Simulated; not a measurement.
**MoSe$_{2}$: single-point calculation**

The run: single-point calculation of MoSe$_{2}$ (P6₃/mmc, 6 atoms in the cell). Method and program: DFT, PBEsol, all-electron LAPW, scalar-relativistic; levels at fixed fractional wave vectors of a strained or displaced cell, no spin polarisation.

The structure derives from an entry of the Crystallography Open Database. It belongs to a series of runs on one base structure; here: film at in-plane strain -0.02. Figures and captions count atoms from 1; the log counts them from 0 in places.

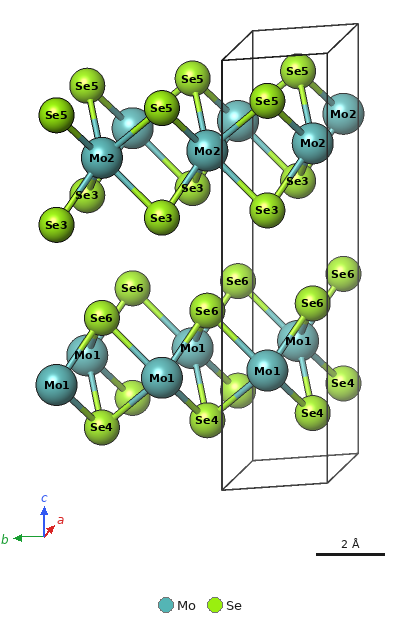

*The structure (ball-and-stick view of the cell of the calculation, repeated 2 × 3 × 1, seen at an oblique angle; atoms are numbered from 1 in the order of the input).*

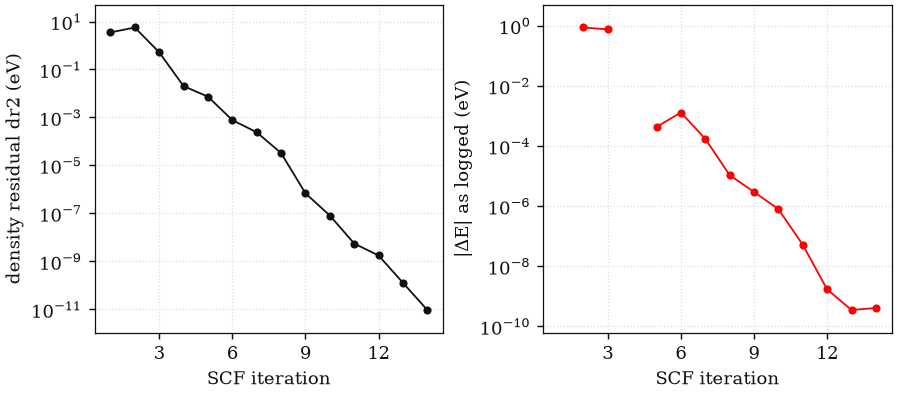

*Convergence of the self-consistent field: density residual dr2 and size of the energy change against the SCF iteration.*

The residual falls almost steadily, with no more than small rises.

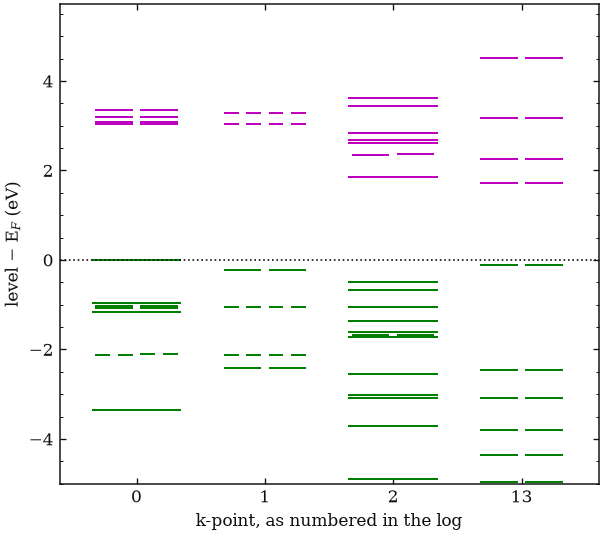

*Kohn–Sham levels near the Fermi level (dotted) at the few k-points that the log prints; levels within 0.02 eV of each other stand side by side.*

Among these points the highest filled and lowest empty levels are 1.72 eV apart; the gap on the full mesh, 1.01 eV, has an edge at a point that isn't printed.

These pictures come from the run below.

**Input**
```yaml
crystal:
  lattice:
    - [3.20396100644, 0.0, 0.0]
    - [-1.60198050322, 2.77471162431, 0.0]
    - [0.0, 0.0, 13.24791084327]
  atoms:
    - { symbol: Mo, position: [0.333333333333, 0.666666666667, 0.25] }
    - { symbol: Mo, position: [0.666666666667, 0.333333333333, 0.75] }
    - { symbol: Se, position: [0.333333333333, 0.666666666667, 0.622523797286] }
    - { symbol: Se, position: [0.666666666667, 0.333333333333, 0.122523797286] }
    - { symbol: Se, position: [0.333333333333, 0.666666666667, 0.877476202714] }
    - { symbol: Se, position: [0.666666666667, 0.333333333333, 0.377476202714] }
kpoints:
  mp_grid: { grid: [6, 6, 2] }
scf:
  occupations: { method: fixed }
  convergence: { dr2_threshold: 1.0e-10 }
hamiltonian:
  xc: pbesol
  pseudopotentials: { kind: all_electron, lapw: { basis_error: 0.0005 } }
output:
  forces: true
  stress: true
  eigenstates:
    kpoints:
      - [0.0, 0.0, 0.0]
      - [-0.367217599, 0.183608799, -3.0e-09]
      - [-0.1836088, -0.183608799, -3.0e-09]
      - [-0.1836088, 0.367217599, -3.0e-09]
      - [-0.666666667, 0.333333333, 0.0]
      - [0.0, 0.0, -0.5]
      - [-0.5, 0.0, 0.0]
      - [-0.5, 0.5, 0.0]
      - [0.0, -0.5, 0.0]
      - [-0.5, 0.0, -0.5]
      - [-0.5, 0.5, -0.5]
      - [0.0, -0.5, -0.5]
  eigenvalues: true
```

Command:
```bash
dft run input.yaml --threads 1 --pin off --max-ram 3072MiB --backend cpu --events-out ev --progress --plain --runs-dir out
```

**The program's output**
```
LAPW: plane waves up to 9.088 Å⁻¹, error target 5.0e-4 eV per atom; small_component_spin mean_spin; Se in spheres of 1.239 Å, 24 of its electrons in bands, Dirac shells []; Mo in spheres of 1.266 Å, 32 of its electrons in bands, Dirac shells [] (how accurate: hamiltonian.pseudopotentials.lapw.basis_error, Limitations)
Engine: dft, x86_64-unknown-linux-gnu
Pseudopotentials: kind: all_electron
Pseudopotential: Mo, LAPW, valence charge 32, lapw/all_electron/scalar/gaussian/Mo, Koelling and Harmon's equation, gaussian nucleus
Pseudopotential: Se, LAPW, valence charge 24, lapw/all_electron/scalar/gaussian/Se, Koelling and Harmon's equation, gaussian nucleus
Functional definition: PBEsol
  exchange = pbesol_x
  correlation = pbesol_c
davidson cushion auto → on  (no smearing: the cushion is to keep the highest requested band from converging to the state above it; pin scf.eigensolver.cushion to override)
Crystal: 6 atoms, lattice volume = 117.775 Å³
Basis set: ecut = 314.64341160986015 eV, 1503 PW (Γ), exchange–correlation at level 2
Bands: 96, of which v1, the nominal top of the filled ones, is band 80 counted from 1 (79 counted from 0)
Symmetry: 24 space group operations
Space group: P63/mmc (ITA 194), of the structure as read, at distance tolerance 4.9e-5 Å
k-points: 14 of 72
Non-local potential: Mo, projectors of the file, none
Non-local potential: Se, projectors of the file, none
Initial density: superposition of atomic densities (chi_scale 0.1, normalization cell, long waves kept (reshape's long-wave potential 0.24 eV rms))
Initial wavefunctions: plane waves of lowest kinetic energy (no species holds an atomic orbital)
Functional: x = pbesol(κ = 0.804, μ = 0.12345679012345678), c = pbesol(β = 0.046)
iter 1 solved again at ethr=2.19e-3 eV; its pass at ethr=1.00e-1 eV (dr2=3.51e0 eV) is discarded
SCF iter   1: F=—  HF=-484567.913801 eV  |F-HF|=—  |Δ(HF+E_count)|=         —  Δρ=4.96e-2  dr2=3.51e0  ethr=2.19e-3  ⟨swp⟩=2.0  Hψ=8288  notcnv=0
preconditioner: auto → Resta (q_TF=auto, 2.871 Å⁻¹)  ε∞=4.4  [insulator: Δε(μ)=0.917 eV  Ē_g=11.188 eV  n_scr=54 (ndim 8)  ℏωp=20.5 eV  f_vac=0.135  ε∞_Penn≈4.4]
SCF iter   2: F=—  HF=-484567.037719 eV  |F-HF|=—  |Δ(HF+E_count)|=   8.76e-1  Δρ=2.96e-2  dr2=5.63e0  ethr=2.19e-3  ⟨swp⟩=2.7  Hψ=4199  notcnv=0
SCF iter   3: F=—  HF=-484566.280811 eV  |F-HF|=—  |Δ(HF+E_count)|=   7.57e-1  Δρ=1.67e-2  dr2=5.19e-1  ethr=2.19e-3  ⟨swp⟩=2.5  Hψ=3797  notcnv=0
iter 4 solved again at ethr=1.26e-5 eV; its pass at ethr=3.25e-4 eV (dr2=2.02e-2 eV) is discarded
SCF iter   4: F=—  HF=-484566.114540 eV  |F-HF|=—  |Δ(HF+E_count)|=         —  Δρ=3.02e-3  dr2=2.03e-2  ethr=1.26e-5  ⟨swp⟩=2.0  Hψ=7254  notcnv=0
the basis was enlarged: its passes take 948.5 KiB over the memory plan, 1 of 1 planned eigensolver slots
SCF iter   5: F=—  HF=-484566.114970 eV  |F-HF|=—  |Δ(HF+E_count)|=   4.30e-4  Δρ=1.75e-3  dr2=7.38e-3  ethr=1.26e-5  ⟨swp⟩=2.9  Hψ=4252  notcnv=0
SCF iter   6: F=—  HF=-484566.113674 eV  |F-HF|=—  |Δ(HF+E_count)|=   1.30e-3  Δρ=6.04e-4  dr2=7.77e-4  ethr=4.62e-6  ⟨swp⟩=2.1  Hψ=4202  notcnv=0
SCF iter   7: F=—  HF=-484566.113847 eV  |F-HF|=—  |Δ(HF+E_count)|=   1.73e-4  Δρ=2.50e-4  dr2=2.42e-4  ethr=4.86e-7  ⟨swp⟩=3.0  Hψ=4324  notcnv=0
SCF iter   8: F=—  HF=-484566.113837 eV  |F-HF|=—  |Δ(HF+E_count)|=   1.07e-5  Δρ=1.07e-4  dr2=3.29e-5  ethr=1.51e-7  ⟨swp⟩=3.0  Hψ=4267  notcnv=0
SCF iter   9: F=—  HF=-484566.113840 eV  |F-HF|=—  |Δ(HF+E_count)|=   2.96e-6  Δρ=1.97e-5  dr2=6.92e-7  ethr=2.05e-8  ⟨swp⟩=3.0  Hψ=4366  notcnv=0
SCF iter  10: F=—  HF=-484566.113840 eV  |F-HF|=—  |Δ(HF+E_count)|=   7.90e-7  Δρ=5.60e-6  dr2=8.19e-8  ethr=4.33e-10  ⟨swp⟩=3.5  Hψ=4563  notcnv=0
SCF iter  11: F=—  HF=-484566.113840 eV  |F-HF|=—  |Δ(HF+E_count)|=   5.16e-8  Δρ=1.79e-6  dr2=5.59e-9  ethr=5.12e-11  ⟨swp⟩=3.4  Hψ=4505  notcnv=0
SCF iter  12: F=—  HF=-484566.113840 eV  |F-HF|=—  |Δ(HF+E_count)|=   1.69e-9  Δρ=7.43e-7  dr2=1.77e-9  ethr=3.18e-11 (applied; sched 3.49e-12)  ⟨swp⟩=3.0  Hψ=4319  notcnv=0
SCF iter  13: F=—  HF=-484566.113840 eV  |F-HF|=—  |Δ(HF+E_count)|=  3.49e-10  Δρ=1.99e-7  dr2=1.29e-10  ethr=3.06e-11 (applied; sched 1.11e-12)  ⟨swp⟩=2.0  Hψ=4200  notcnv=0
SCF iter  14: F=-484566.113840 eV  HF=-484566.113840 eV  |F-HF|=4.07e-10  |Δ(HF+E_count)|=  4.07e-10  Δρ=5.59e-8  dr2=9.45e-12  ethr=3.06e-11 (applied; sched 1.00e-12)  ⟨swp⟩=2.0  Hψ=4200  notcnv=0
SCF 1 converged in 14 iterations: F = -484566.113840 eV  dr2 = 9.45e-12
NSCF: frozen V_eff on 12 k-points
SCF converged after 14 iterations
Free energy (F): -484566.113840 eV
Harris-Foulkes:  -484566.113840 eV  (|F-HF|=4.07e-10)
Internal energy: -484566.113840 eV  (E = F + TS)
E sigma→0 (E₀):  -484566.113840 eV
Fermi energy:    13.610890 eV
--- Per-component energies (eV) ---
  E_band       = -16502.413027
  E_kinetic    = 498787.262881
  E_xc         = -16028.410991
  E_electrostatic = -967324.965731  (all electrons and nuclei)
  E_smearing   = -0.000000  (= −TS)
  E_closure    = 0.000000  (closes the sum)
  E_atoms      = -484522.973163  (free atoms, spherical and without spin; not in F)
  Σ components = -484566.113840   (vs F -484566.113840, Δ=0.00e0)
  Basis errors (estimates in eV, not in F): energy 2.2e-4 per atom: plane waves 1.9e-4 (1.1e-4 summed), levels above the bands 0.0e0, relativity 1.6e-8, radial functions 2.7e-5, core shells 6.3e-10; eigenvalues (radial functions only) 1.0e-6; not estimated: angular momenta, meshes, grids; target (lapw.basis_error) 5.0e-4; muffin-tin radii Se 1.239 Å, Mo 1.266 Å
--- Forces (eV/Å), atoms counted from 1 ---
  atom   1  Mo     0.00000000     0.00000000     0.00000000
  atom   2  Mo     0.00000000    -0.00000000     0.00000000
  atom   3  Se    -0.00000000     0.00000000     0.00036054
  atom   4  Se     0.00000000    -0.00000000     0.00036054
  atom   5  Se    -0.00000000     0.00000000    -0.00036054
  atom   6  Se     0.00000000    -0.00000000    -0.00036054
  max |Σ_I F_I| component: 5.78e-19 eV/Å
--- Stress (GPa, compression-positive) ---
        4.735279       0.000000       0.000000
        0.000000       4.735279       0.000000
        0.000000       0.000000      -0.008943
  P = ⅓ Tr σ = 3.1539 GPa (31.539 kbar)
--- Band table (eV; the first three rows and the last of 14) ---
  k-point 0: bands = ["-458.7427", "-458.7427", "-361.7338", "-361.7338", "-361.6978", "-361.6978", "-361.6978", "-361.6978", "-203.8840", "-203.8840", "-203.8840", "-203.8840", "-203.8812", "-203.8812", "-203.8532", "-203.8532", "-203.8532", "-203.8532", "-193.7908", "-193.7908", "-193.7908", "-193.7908", "-133.4726", "-133.4726", "-133.4726", "-133.4726", "-133.4726", "-133.4726", "-133.4726", "-133.4726", "-133.4239", "-133.4239", "-133.4239", "-133.4239", "-47.1212", "-47.1212", "-33.9201", "-33.9201", "-33.9201", "-33.9201", "-33.9197", "-33.9197", "-33.9197", "-33.9197", "-33.8857", "-33.8857", "-33.8855", "-33.8855", "-33.8848", "-33.8848", "-33.8846", "-33.8846", "-33.8729", "-33.8726", "-33.8710", "-33.8708", "-21.3717", "-21.3716", "-21.0751", "-21.0751", "-21.0751", "-21.0751", "-1.1978", "-0.9523", "-0.2516", "0.1154", "7.2425", "8.2492", "10.2481", "11.4933", "11.4933", "11.5033", "11.5033", "12.4547", "12.5405", "12.5405", "12.5727", "12.5727", "12.6493", "13.6084", "16.6431", "16.6431", "16.7002", "16.7002", "16.8117", "16.8117", "16.9679", "16.9679", "19.4848", "20.0640", "21.9219", "22.2507", "22.6961", "23.1487", "24.5680", "24.5680"]
  k-point 1: bands = ["-458.7427", "-458.7427", "-361.7338", "-361.7338", "-361.6978", "-361.6978", "-361.6978", "-361.6978", "-203.8840", "-203.8840", "-203.8840", "-203.8840", "-203.8812", "-203.8812", "-203.8532", "-203.8532", "-203.8532", "-203.8532", "-193.7908", "-193.7908", "-193.7908", "-193.7908", "-133.4726", "-133.4726", "-133.4726", "-133.4726", "-133.4726", "-133.4726", "-133.4726", "-133.4726", "-133.4239", "-133.4239", "-133.4239", "-133.4239", "-47.1212", "-47.1212", "-33.9201", "-33.9201", "-33.9201", "-33.9201", "-33.9197", "-33.9197", "-33.9197", "-33.9197", "-33.8856", "-33.8856", "-33.8856", "-33.8856", "-33.8847", "-33.8847", "-33.8847", "-33.8847", "-33.8727", "-33.8727", "-33.8709", "-33.8709", "-21.3717", "-21.3717", "-21.0751", "-21.0751", "-21.0751", "-21.0751", "-1.0954", "-1.0954", "-0.0490", "-0.0490", "7.6527", "7.6527", "11.1897", "11.1897", "11.4982", "11.4982", "11.4982", "11.4982", "12.5566", "12.5566", "12.5566", "12.5566", "13.3798", "13.3798", "16.6602", "16.6602", "16.6602", "16.6602", "16.9010", "16.9010", "16.9010", "16.9010", "19.8093", "19.8093", "22.3314", "22.3314", "22.4749", "22.4749", "24.7571", "24.7571"]
  k-point 2: bands = ["-458.7427", "-458.7427", "-361.7338", "-361.7338", "-361.6978", "-361.6978", "-361.6978", "-361.6978", "-203.8840", "-203.8840", "-203.8840", "-203.8840", "-203.8812", "-203.8812", "-203.8532", "-203.8532", "-203.8532", "-203.8532", "-193.7908", "-193.7908", "-193.7908", "-193.7908", "-133.4726", "-133.4726", "-133.4726", "-133.4726", "-133.4726", "-133.4726", "-133.4726", "-133.4726", "-133.4239", "-133.4239", "-133.4239", "-133.4239", "-47.1127", "-47.1127", "-33.9199", "-33.9199", "-33.9199", "-33.9199", "-33.9186", "-33.9186", "-33.9182", "-33.9182", "-33.8859", "-33.8859", "-33.8858", "-33.8857", "-33.8856", "-33.8854", "-33.8850", "-33.8848", "-33.8721", "-33.8719", "-33.8702", "-33.8700", "-21.3520", "-21.3520", "-21.1646", "-21.1646", "-21.0954", "-21.0954", "-0.7755", "-0.5369", "0.0068", "0.3382", "7.7329", "8.7227", "9.8943", "10.5282", "10.5872", "11.0724", "11.8970", "11.9266", "11.9451", "11.9934", "12.2442", "12.5539", "12.9494", "13.1230", "15.4685", "15.9607", "15.9759", "16.2353", "16.2976", "16.4494", "17.0517", "17.2291", "20.7470", "21.5808", "22.5507", "22.8915", "23.3587", "23.3815", "23.5793", "23.6383"]
  k-point 13: bands = ["-458.7427", "-458.7427", "-361.7338", "-361.7338", "-361.6978", "-361.6978", "-361.6978", "-361.6978", "-203.8840", "-203.8840", "-203.8840", "-203.8840", "-203.8812", "-203.8812", "-203.8532", "-203.8532", "-203.8532", "-203.8532", "-193.7908", "-193.7908", "-193.7908", "-193.7908", "-133.4726", "-133.4726", "-133.4726", "-133.4726", "-133.4726", "-133.4726", "-133.4726", "-133.4726", "-133.4239", "-133.4239", "-133.4239", "-133.4239", "-47.0827", "-47.0827", "-33.9173", "-33.9173", "-33.9163", "-33.9163", "-33.9161", "-33.9161", "-33.9159", "-33.9159", "-33.8878", "-33.8878", "-33.8871", "-33.8871", "-33.8863", "-33.8863", "-33.8854", "-33.8854", "-33.8696", "-33.8696", "-33.8674", "-33.8674", "-21.3387", "-21.3387", "-21.2985", "-21.2985", "-21.2829", "-21.2829", "1.3227", "1.3227", "1.3517", "1.3517", "8.1208", "8.1208", "8.6384", "8.6384", "9.2595", "9.2595", "9.8033", "9.8033", "10.5200", "10.5200", "11.1467", "11.1467", "13.4962", "13.4962", "15.3289", "15.3289", "15.8680", "15.8680", "16.7848", "16.7848", "18.1340", "18.1340", "20.3112", "20.3112", "20.7750", "20.7750", "22.4852", "22.4852", "24.4470", "24.4470"]
```

**Key numbers**

```csv
quantity,value
outcome,converged
space group (tolerance 0.01 Å),P6₃/mmc (194)
electrons in bands (core shells apart),160
free energy,−484566.1138 eV
Fermi energy,13.611 eV
gap on the k-point mesh,1.01 eV
pressure,3.15 GPa
largest force (length of the vector),under 0.001 eV/Å
hardware,"1 thread of Intel Xeon (Granite Rapids), 64 GiB of memory available, shared host"
wall time,47 s
peak memory,0.66 GiB
```
